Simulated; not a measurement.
# C10H8O: one molecule under many settings

How do the results and run time of C10H8O respond when the settings are drawn wide?

Method: the settings change from run to run; program: unnamed code, Gaussian basis.

### 1 The relaxed structure

The geometry comes from an earlier relaxation with PBE0-D4 in a triple-zeta def2 set; it is a stationary point, not always the lowest conformer.

19 atoms, charge 0, spin multiplicity 1.

Atoms are counted from 1 here; the program's logs count them from 0.

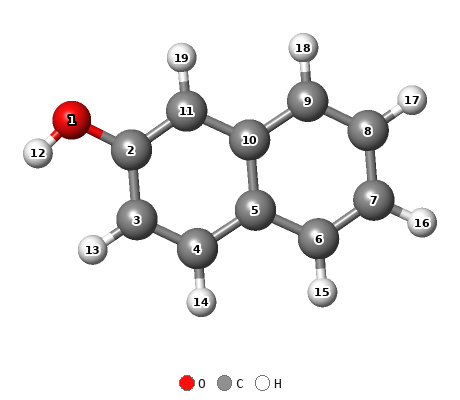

The geometry (oxygen red, carbon grey, hydrogen white); atoms are numbered from 1 in the order of the file.

### 2 CAM-B3LYP/def2-TZVP

This run has atoms shaken by 0.15 Å, D3(BJ) with three-body dispersion.

Input file in.yaml:

```yaml
crystal:
  periodic: [false, false, false]
  atoms:
    - {symbol: O, position_ang: [3.468900, 0.343440, 0.981351]}
    - {symbol: C, position_ang: [2.255297, 0.364062, 0.175694]}
    - {symbol: C, position_ang: [2.035561, 0.148894, -1.113943]}
    - {symbol: C, position_ang: [0.491367, 0.486452, -1.513379]}
    - {symbol: C, position_ang: [-0.461260, 0.003508, -0.741814]}
    - {symbol: C, position_ang: [-1.690013, -0.278239, -1.353750]}
    - {symbol: C, position_ang: [-2.662755, -0.407987, -0.266805]}
    - {symbol: C, position_ang: [-2.349026, -0.186349, 1.220848]}
    - {symbol: C, position_ang: [-1.390876, -0.266441, 1.441372]}
    - {symbol: C, position_ang: [-0.083507, -0.107253, 0.734189]}
    - {symbol: C, position_ang: [1.313522, -0.025573, 1.013781]}
    - {symbol: H, position_ang: [4.415228, 0.657889, 0.103905]}
    - {symbol: H, position_ang: [2.694869, 0.423157, -1.682728]}
    - {symbol: H, position_ang: [0.766400, 0.272547, -2.661258]}
    - {symbol: H, position_ang: [-1.663585, -0.025488, -2.576276]}
    - {symbol: H, position_ang: [-3.981420, -0.284235, -0.507948]}
    - {symbol: H, position_ang: [-3.231782, -0.727279, 1.909937]}
    - {symbol: H, position_ang: [-1.037318, -0.304238, 2.703073]}
    - {symbol: H, position_ang: [1.481084, 0.037632, 2.128223]}
basis:
  gaussian: {orbitals: def2-TZVP}
hamiltonian: {xc: {name: CAM-B3LYP}, dispersion: d3bjatm}
```

Launch:

```
$ dft run in.yaml --threads 4 --pin off --events-out ev --progress --plain --max-ram 41984MiB --backend cuda --devices 0, --max-vram 37GiB
```

Log:

```text
Functional definition: CAM-B3LYP
  name "CAM-B3LYP"
  cite "Yanai, Tew & Handy, Chem. Phys. Lett. 393, 51 (2004) doi:10.1016/j.cplett.2004.06.011"
  cite "Iikura, Tsuneda, Yanai & Hirao, J. Chem. Phys. 115, 3540 (2001) doi:10.1063/1.1383587"
  cite "Becke, Phys. Rev. A 38, 3098 (1988) doi:10.1103/PhysRevA.38.3098"
  cite "Lee, Yang & Parr, Phys. Rev. B 37, 785 (1988) doi:10.1103/PhysRevB.37.785"
  cite "Vosko, Wilk & Nusair, Can. J. Phys. 58, 1200 (1980) doi:10.1139/p80-159"
  parameter alpha = 0.19
  parameter beta = 0.46
  parameter omega = 0.33/bohr
  parameter ac = 0.81
  # Exact exchange under (alpha + beta erf(omega r))/r, Becke's under what is left of 1/r.
  exchange = (1 - alpha - beta)*b88_x + beta*b88_x_sr(omega) + alpha*exact_x + beta*exact_x_lr(omega)
  correlation = (1 - ac)*vwn5_c + ac*lyp_c
2303 factors; their error is unknown
588 factors; integrals over basis functions are off by at most 2.1e-5 eV
mean field evaluation 1: about -12510.7626 eV, gradient 8.6e1 eV
mean field evaluation 2: about -12507.8839 eV, gradient 9.3e1 eV
mean field evaluation 4: about -12527.1828 eV, gradient 9.3e0 eV
mean field evaluation 8: about -12527.3635 eV, gradient 2.4e-1 eV
mean field evaluation 16: about -12527.3451 eV, gradient 7.1e-4 eV
mean field -12527.34509616 eV, -460.3714409446 hartree, gradient 2.1e-5 eV, S^2 0.000000; 0 other end points of the search recorded, 0 dependent functions left out
reference -12527.34527166 eV, -460.3714473938 hartree; 38, 38 occupied and 351, 351 virtual orbitals, 2303 factors
Total energy: -12527.83851604 eV, -460.3895737905 hartree
```

Wall time 2.8 s (1 × H100 (card shared with other runs) with 4 threads of AMD EPYC 7R13, shared host).

### 3 BLYP/aug-cc-pVDZ

This run has charge +1, multiplicity 2, coordinates scaled by 1.12.

Input file in.yaml:

```yaml
crystal:
  periodic: [false, false, false]
  atoms:
    - {symbol: O, position_ang: [3.878439, 0.553898, 0.957599]}
    - {symbol: C, position_ang: [2.487956, 0.371451, 0.373209]}
    - {symbol: C, position_ang: [2.242238, 0.436020, -1.185929]}
    - {symbol: C, position_ang: [0.833391, 0.249451, -1.751787]}
    - {symbol: C, position_ang: [-0.399630, -0.010088, -0.799501]}
    - {symbol: C, position_ang: [-1.866346, -0.206623, -1.354058]}
    - {symbol: C, position_ang: [-3.038425, -0.456471, -0.400933]}
    - {symbol: C, position_ang: [-2.788606, -0.520244, 1.155323]}
    - {symbol: C, position_ang: [-1.380213, -0.334140, 1.726792]}
    - {symbol: C, position_ang: [-0.144893, -0.074062, 0.771680]}
    - {symbol: C, position_ang: [1.316683, 0.121333, 1.331315]}
    - {symbol: H, position_ang: [4.581250, 0.718945, 0.159593]}
    - {symbol: H, position_ang: [3.182187, 0.635238, -1.932493]}
    - {symbol: H, position_ang: [0.649562, 0.299913, -2.951724]}
    - {symbol: H, position_ang: [-2.047967, -0.155646, -2.554730]}
    - {symbol: H, position_ang: [-4.160939, -0.605924, -0.837743]}
    - {symbol: H, position_ang: [-3.723680, -0.718817, 1.904068]}
    - {symbol: H, position_ang: [-1.191320, -0.383763, 2.925944]}
    - {symbol: H, position_ang: [1.523720, 0.074827, 2.526543]}
basis:
  gaussian: {orbitals: aug-cc-pVDZ}
total_charge: 1
magnetization: {spin_polarized: true, initial_magnetization: 1}
hamiltonian: {xc: {name: BLYP}}
```

The command is unchanged.

Log:

```text
Functional definition: BLYP
  name "BLYP"
  cite "Becke, Phys. Rev. A 38, 3098 (1988) doi:10.1103/PhysRevA.38.3098"
  cite "Lee, Yang & Parr, Phys. Rev. B 37, 785 (1988) doi:10.1103/PhysRevB.37.785"
  parameter beta = 0.0042
  parameter a = 0.04918
  parameter b = 0.132
  parameter c = 0.2533
  parameter d = 0.349
  exchange = b88_x(beta = beta)
  correlation = lyp_c(a = a, b = b, c = c, d = d)
2947 factors; their error is unknown
mean field evaluation 1: about -12508.6995 eV, gradient 6.3e1 eV
mean field evaluation 2: about -12458.4944 eV, gradient 1.1e2 eV
mean field evaluation 4: about -12529.4306 eV, gradient 1.7e1 eV
mean field evaluation 8: about -12531.0065 eV, gradient 6.8e-1 eV
mean field evaluation 16: about -12530.8753 eV, gradient 2.3e-1 eV
mean field evaluation 32: about -12530.8756 eV, gradient 7.8e-5 eV
mean field -12530.87563900 eV, -460.5011860008 hartree, gradient 4.2e-5 eV, S^2 0.758848; 5 other end points of the search recorded, 0 dependent functions left out
reference -12530.87622515 eV, -460.5012075414 hartree; 38, 37 occupied and 287, 288 virtual orbitals, 2947 factors
Total energy: -12530.87622515 eV, -460.5012075414 hartree
```

Run time: 7 s. Hardware: 1 × H100 (card shared with other runs) with 4 threads of AMD EPYC 7R13, shared host.

⟨S²⟩ 0.759.

### 4 wB97X/ANO-RCC-VTZP

This run has unrestricted orbitals, atoms shaken by 0.03 Å, the search for lower states set to full.

Input file in.yaml:

```yaml
crystal:
  periodic: [false, false, false]
  atoms:
    - {symbol: O, position_ang: [3.528819, 0.536528, 0.883515]}
    - {symbol: C, position_ang: [2.205498, 0.338143, 0.248315]}
    - {symbol: C, position_ang: [1.947018, 0.360924, -1.073470]}
    - {symbol: C, position_ang: [0.731374, 0.212516, -1.575838]}
    - {symbol: C, position_ang: [-0.290411, 0.046356, -0.667100]}
    - {symbol: C, position_ang: [-1.685835, -0.165897, -1.180668]}
    - {symbol: C, position_ang: [-2.742136, -0.415518, -0.372818]}
    - {symbol: C, position_ang: [-2.460743, -0.480079, 1.035632]}
    - {symbol: C, position_ang: [-1.300472, -0.260939, 1.549066]}
    - {symbol: C, position_ang: [-0.122367, 0.003291, 0.663595]}
    - {symbol: C, position_ang: [1.149519, 0.157625, 1.160240]}
    - {symbol: H, position_ang: [4.063651, 0.594637, 0.158254]}
    - {symbol: H, position_ang: [2.887009, 0.561841, -1.674759]}
    - {symbol: H, position_ang: [0.509158, 0.275088, -2.662009]}
    - {symbol: H, position_ang: [-1.807513, -0.169185, -2.259550]}
    - {symbol: H, position_ang: [-3.702857, -0.537306, -0.739680]}
    - {symbol: H, position_ang: [-3.286995, -0.666205, 1.707115]}
    - {symbol: H, position_ang: [-1.075617, -0.347397, 2.614486]}
    - {symbol: H, position_ang: [1.383474, 0.069069, 2.212440]}
basis:
  gaussian: {orbitals: ANO-RCC-VTZP}
magnetization: {spin_polarized: true, initial_magnetization: 0}
hamiltonian: {xc: {name: wB97X}}
scf: {lower_state_search: full}
output: {forces: true}
```

Same command.

Log:

```text
Functional definition: wB97X
  name "wB97X"
  cite "Chai & Head-Gordon, J. Chem. Phys. 128, 084106 (2008) doi:10.1063/1.2834918"
  cite "Becke, J. Chem. Phys. 107, 8554 (1997) doi:10.1063/1.475007"
  parameter omega = 0.3/bohr
  parameter cx = 0.157706
  parameter cx1 = 0.726479
  parameter cx2 = 1.04760
  parameter cx3 = -5.70635
  parameter cx4 = 13.2794
  parameter css1 = -4.33879
  parameter css2 = 18.2308
  parameter css3 = -31.7430
  parameter css4 = 17.2901
  parameter cos1 = 2.37031
  parameter cos2 = -11.3995
  parameter cos3 = 6.58405
  parameter cos4 = -3.78132
  # The coefficients of nought are those of the uniform gas.
  exchange = spin_sum(e_x_unif_sr(omega)*poly(b97_u_x, 1 - cx, cx1, cx2, cx3, cx4)) + cx*exact_x_sr(omega)
      + exact_x_lr(omega)
  correlation = spin_sum(e_c_pw_same_spin*poly(b97_u_same, 1, css1, css2, css3, css4))
      + integral(e_c_pw_opposite_spin*poly(b97_u_opposite, 1, cos1, cos2, cos3, cos4))
2746 factors; their error is unknown
730 factors; integrals over basis functions are off by at most 2.0e-5 eV
mean field evaluation 1: about -12546.0761 eV, gradient 4.1e1 eV
mean field evaluation 2: about -12549.7044 eV, gradient 3.2e1 eV
mean field evaluation 4: about -12553.3883 eV, gradient 2.2e0 eV
mean field evaluation 8: about -12553.4240 eV, gradient 1.4e-1 eV
mean field evaluation 16: about -12553.3478 eV, gradient 1.8e-3 eV
mean field -12553.34778336 eV, -461.3270220736 hartree, gradient 2.2e-5 eV, S^2 0.000000; 0 other end points of the search recorded, 0 dependent functions left out
the calculation of the forces begins
reference -12553.34772022 eV, -461.3270197532 hartree; 38, 38 occupied and 404, 404 virtual orbitals, 2746 factors
Total energy: -12553.34772022 eV, -461.3270197532 hartree
Relativity: scalar
Atom 0 at     3.528819     0.536528     0.883515 Å, force    -5.059455    -0.752351     0.477339 eV/Å
Atom 1 at     2.205498     0.338143     0.248315 Å, force     0.573731     0.125545     5.538250 eV/Å
Atom 2 at     1.947018     0.360924    -1.073470 Å, force     5.093806     0.988874    -1.977180 eV/Å
Atom 3 at     0.731374     0.212516    -1.575838 Å, force    -1.677515     0.145171    -1.689340 eV/Å
Atom 4 at    -0.290411     0.046356    -0.667100 Å, force    -4.395607    -0.714130    -3.315338 eV/Å
Atom 5 at    -1.685835    -0.165897    -1.180668 Å, force     1.031518     0.018672     0.038218 eV/Å
Atom 6 at    -2.742136    -0.415518    -0.372818 Å, force     2.921520     0.518131     0.642442 eV/Å
Atom 7 at    -2.460743    -0.480079     1.035632 Å, force    -3.918233    -0.315303    -0.792621 eV/Å
Atom 8 at    -1.300472    -0.260939     1.549066 Å, force     5.035336     0.572123     0.414824 eV/Å
Atom 9 at    -0.122367     0.003291     0.663595 Å, force    -1.182723    -0.420172     3.369226 eV/Å
Atom 10 at     1.149519     0.157625     1.160240 Å, force     2.231223     0.026061    -0.298256 eV/Å
Atom 11 at     4.063651     0.594637     0.158254 Å, force     2.725399     0.316026    -2.636480 eV/Å
Atom 12 at     2.887009     0.561841    -1.674759 Å, force    -1.429955    -0.334717     0.082588 eV/Å
Atom 13 at     0.509158     0.275088    -2.662009 Å, force     0.282804    -0.148131     0.924608 eV/Å
Atom 14 at    -1.807513    -0.169185    -2.259550 Å, force    -0.027758     0.155237     0.021816 eV/Å
Atom 15 at    -3.702857    -0.537306    -0.739680 Å, force    -1.668564    -0.330112    -0.633997 eV/Å
Atom 16 at    -3.286995    -0.666205     1.707115 Å, force    -0.181469    -0.155668     0.035236 eV/Å
Atom 17 at    -1.075617    -0.347397     2.614486 Å, force    -0.272550     0.140552    -0.272852 eV/Å
Atom 18 at     1.383474     0.069069     2.212440 Å, force    -0.081509     0.164194     0.071518 eV/Å
Dipole moment:    -0.073461    -0.031105    -0.326841 e Å
```

Wall time 30 s (1 × H100 (card shared with other runs) with 4 threads of AMD EPYC 7R13, shared host); peak host memory 2 GiB.

Largest force 5.569 eV/Å, dipole 1.62 D, ⟨S²⟩ 0.000.

### 5 B97M-V/aug-cc-pVTZ

Options: multiplicity 3, high accuracy.

Input file in.yaml:

```yaml
crystal:
  periodic: [false, false, false]
  atoms:
    - {symbol: O, position_ang: [3.462892, 0.494552, 0.854999]}
    - {symbol: C, position_ang: [2.221390, 0.331652, 0.333222]}
    - {symbol: C, position_ang: [2.001998, 0.389303, -1.058865]}
    - {symbol: C, position_ang: [0.744099, 0.222724, -1.564096]}
    - {symbol: C, position_ang: [-0.356812, -0.009007, -0.713840]}
    - {symbol: C, position_ang: [-1.666380, -0.184484, -1.208980]}
    - {symbol: C, position_ang: [-2.712880, -0.407563, -0.357976]}
    - {symbol: C, position_ang: [-2.489827, -0.464504, 1.031538]}
    - {symbol: C, position_ang: [-1.232333, -0.298339, 1.541779]}
    - {symbol: C, position_ang: [-0.129369, -0.066127, 0.689000]}
    - {symbol: C, position_ang: [1.175610, 0.108333, 1.188674]}
    - {symbol: H, position_ang: [4.090402, 0.641915, 0.142494]}
    - {symbol: H, position_ang: [2.841238, 0.567177, -1.725440]}
    - {symbol: H, position_ang: [0.579966, 0.267779, -2.635468]}
    - {symbol: H, position_ang: [-1.828542, -0.138970, -2.281009]}
    - {symbol: H, position_ang: [-3.715124, -0.541003, -0.747985]}
    - {symbol: H, position_ang: [-3.324715, -0.641801, 1.700061]}
    - {symbol: H, position_ang: [-1.063679, -0.342646, 2.612450]}
    - {symbol: H, position_ang: [1.360464, 0.066810, 2.255842]}
basis:
  gaussian: {orbitals: aug-cc-pVTZ}
magnetization: {spin_polarized: true, initial_magnetization: 2}
hamiltonian: {xc: {name: B97M-V}}
accuracy: high
```

Launched as before.

Log:

```text
Functional definition: B97M-V
  name "B97M-V"
  cite "Mardirossian & Head-Gordon, J. Chem. Phys. 142, 074111 (2015) doi:10.1063/1.4907719"
  cite "Becke, J. Chem. Phys. 107, 8554 (1997) doi:10.1063/1.475007"
  cite "Vydrov & Van Voorhis, J. Chem. Phys. 133, 244103 (2010) doi:10.1063/1.3521275"
  # Of w^i u^j: cxij and so on, Table III.
  parameter cx00 = 1.000
  parameter cx01 = 1.308
  parameter cx02 = 1.901
  parameter cx10 = 0.416
  parameter cx11 = 3.070
  parameter css00 = 1.000
  parameter css02 = -1.855
  parameter css10 = -5.668
  parameter css32 = -20.497
  parameter css42 = -20.364
  parameter cos00 = 1.000
  parameter cos01 = 1.573
  parameter cos03 = -6.298
  parameter cos10 = 2.535
  parameter cos32 = -6.427
  parameter b = 6.0
  parameter c = 0.01
  gx(w, u) = cx00 + cx01*u + cx02*u^2 + (cx10 + cx11*u)*w
  gss(w, u) = css00 + css02*u^2 + css10*w + (css32*w^3 + css42*w^4)*u^2
  gos(w, u) = cos00 + cos01*u + cos03*u^3 + cos10*w + cos32*w^3*u^2
  exchange = spin_sum(e_x_unif_s*gx(b97_w, b97_u_x))
  correlation = spin_sum(e_c_pw_mod_same_spin*gss(b97_w, b97_u_same))
      + integral(e_c_pw_mod_opposite_spin*gos(b97_w_opposite, b97_u_opposite)) + vv10(b, c)
10156 factors; integrals over basis functions are off by at most 2.0e-8 eV
mean field evaluation 1: about -12527.6158 eV, gradient 6.4e1 eV
mean field evaluation 2: about -12444.9474 eV, gradient 1.3e2 eV
mean field evaluation 4: about -12545.9404 eV, gradient 2.4e1 eV
mean field evaluation 8: about -12549.2536 eV, gradient 1.6e0 eV
mean field evaluation 16: about -12549.2611 eV, gradient 2.2e-2 eV
mean field evaluation 32: about -12549.2611 eV, gradient 1.9e-5 eV
mean field evaluation 64: about -12548.3092 eV, gradient 5.5e0 eV
mean field -12549.26108757 eV, -461.1768387736 hartree, gradient 2.0e-8 eV, S^2 2.017521; 8 other end points of the search recorded, 0 dependent functions left out
reference -12549.26110158 eV, -461.1768392884 hartree; 39, 37 occupied and 651, 653 virtual orbitals, 10156 factors
Total energy: -12549.26110158 eV, -461.1768392884 hartree
```

Wall time 57 s (1 × H100 (card shared with other runs) with 4 threads of AMD EPYC 7R13, shared host); peak host memory 3.9 GiB.

⟨S²⟩ 2.018.

### 6 PBE0-DH/def2-TZVP

This run has multiplicity 3, the search for lower states set to full.

Changes to in.yaml since step 5:

```diff
@@ -23,5 +23,6 @@
 basis:
-  gaussian: {orbitals: aug-cc-pVTZ}
+  gaussian: {orbitals: def2-TZVP}
 magnetization: {spin_polarized: true, initial_magnetization: 2}
-hamiltonian: {xc: {name: B97M-V}}
-accuracy: high
+hamiltonian: {xc: {name: PBE0-DH}}
+scf: {lower_state_search: full}
+output: {forces: true}
```

Launched as before.

Log:

```text
Functional definition: PBE0-DH
  name "PBE0-DH"
  cite "Brémond & Adamo, J. Chem. Phys. 135, 024106 (2011) doi:10.1063/1.3604569"
  cite "Perdew, Burke & Ernzerhof, Phys. Rev. Lett. 77, 3865 (1996) doi:10.1103/PhysRevLett.77.3865"
  parameter a = 1/2
  parameter c = 1/8
  exchange = (1 - a)*pbe_x + a*exact_x
  correlation = (1 - c)*pbe_c + c*(mp2_os + mp2_ss)
2596 factors; integrals over basis functions are off by at most 1.2e-3 eV
mean field evaluation 1: about -12516.9012 eV, gradient 4.5e1 eV
mean field evaluation 2: about -12517.2593 eV, gradient 4.5e1 eV
mean field evaluation 4: about -12526.4489 eV, gradient 9.6e0 eV
mean field evaluation 8: about -12526.9913 eV, gradient 7.6e-1 eV
mean field evaluation 16: about -12527.0144 eV, gradient 3.4e-2 eV
mean field evaluation 32: about -12527.0149 eV, gradient 2.1e-3 eV
mean field evaluation 64: about -12526.9854 eV, gradient 4.1e-1 eV
mean field evaluation 96: about -12353.2959 eV, gradient 1.4e2 eV
mean field evaluation 128: about -12527.0148 eV, gradient 2.3e-2 eV
mean field evaluation 160: about -12527.0149 eV, gradient 7.9e-5 eV
mean field evaluation 192: about -12527.0106 eV, gradient 1.1e-1 eV
mean field evaluation 224: about -12527.0149 eV, gradient 1.7e-4 eV
mean field evaluation 256: about -12527.0081 eV, gradient 2.4e-1 eV
mean field evaluation 288: about -12527.0149 eV, gradient 2.4e-4 eV
mean field evaluation 320: about -12527.0127 eV, gradient 7.6e-2 eV
mean field evaluation 352: about -12527.0149 eV, gradient 9.0e-5 eV
mean field evaluation 384: about -12527.0131 eV, gradient 7.4e-2 eV
mean field evaluation 416: about -12527.0149 eV, gradient 3.9e-5 eV
mean field evaluation 448: about -12527.0146 eV, gradient 3.6e-2 eV
mean field evaluation 480: about -12527.0149 eV, gradient 2.2e-5 eV
mean field evaluation 512: about -12527.0148 eV, gradient 2.0e-2 eV
mean field evaluation 544: about -12527.0149 eV, gradient 9.7e-6 eV
mean field evaluation 576: about -12527.0149 eV, gradient 9.5e-3 eV
mean field -12527.01493417 eV, -460.3593077152 hartree, gradient 8.1e-6 eV, S^2 2.058766; 12 other end points of the search recorded, 0 dependent functions left out
11 core orbitals not correlated: weight in the atoms' cores, before any rotation towards them, 1.000 or more for the frozen orbitals, at most 0.000 for the correlated occupied ones
reference -12527.01495862 eV, -460.3593086135 hartree; 28, 26 occupied and 350, 352 virtual orbitals, 2596 factors
second order -59.05328402 eV of doubles, -0.00000000 eV of singles
the calculation of the forces begins
mean field evaluation 608: about -12526.7214 eV, gradient 6.1e-1 eV
Total energy: -12534.39661912 eV, -460.6305796335 hartree
Atom 0 at     3.462892     0.494552     0.854999 Å, force    -0.603142    -0.104050     0.121923 eV/Å
Atom 1 at     2.221390     0.331652     0.333222 Å, force     2.421066     0.663163    -4.177506 eV/Å
Atom 2 at     2.001998     0.389303    -1.058865 Å, force     2.646598     0.250173     2.571933 eV/Å
Atom 3 at     0.744099     0.222724    -1.564096 Å, force    -2.039298    -0.279980    -0.672570 eV/Å
Atom 4 at    -0.356812    -0.009007    -0.713840 Å, force    -0.376088    -0.023949    -0.544747 eV/Å
Atom 5 at    -1.666380    -0.184484    -1.208980 Å, force     2.290405     0.444491    -1.200499 eV/Å
Atom 6 at    -2.712880    -0.407563    -0.357976 Å, force    -1.535157    -0.472992     3.440138 eV/Å
Atom 7 at    -2.489827    -0.464504     1.031538 Å, force    -2.712565    -0.268012    -2.458304 eV/Å
Atom 8 at    -1.232333    -0.298339     1.541779 Å, force     2.288711     0.332129     0.481638 eV/Å
Atom 9 at    -0.129369    -0.066127     0.689000 Å, force    -0.208217    -0.061205     0.426843 eV/Å
Atom 10 at     1.175610     0.108333     1.188674 Å, force    -2.094529    -0.450399     1.760031 eV/Å
Atom 11 at     4.090402     0.641915     0.142494 Å, force    -0.179513    -0.032955     0.064696 eV/Å
Atom 12 at     2.841238     0.567177    -1.725440 Å, force    -0.058778    -0.020042     0.160757 eV/Å
Atom 13 at     0.579966     0.267779    -2.635468 Å, force    -0.018549    -0.012262     0.142085 eV/Å
Atom 14 at    -1.828542    -0.138970    -2.281009 Å, force     0.060165     0.001044     0.127770 eV/Å
Atom 15 at    -3.715124    -0.541003    -0.747985 Å, force     0.081318     0.005356     0.111004 eV/Å
Atom 16 at    -3.324715    -0.641801     1.700061 Å, force     0.071283     0.020683    -0.139630 eV/Å
Atom 17 at    -1.063679    -0.342646     2.612450 Å, force     0.010705     0.009187    -0.114443 eV/Å
Atom 18 at     1.360464     0.066810     2.255842 Å, force    -0.044416    -0.000378    -0.101119 eV/Å
Dipole moment:     0.176869     0.038650    -0.157008 e Å
```

It took 75 s on 1 × H100 (card shared with other runs) with 4 threads of AMD EPYC 7R13, shared host; peak host memory 3.1 GiB.

Largest force 4.874 eV/Å, dipole 1.15 D, ⟨S²⟩ 2.059.

(Continued in part 2 of 2.)
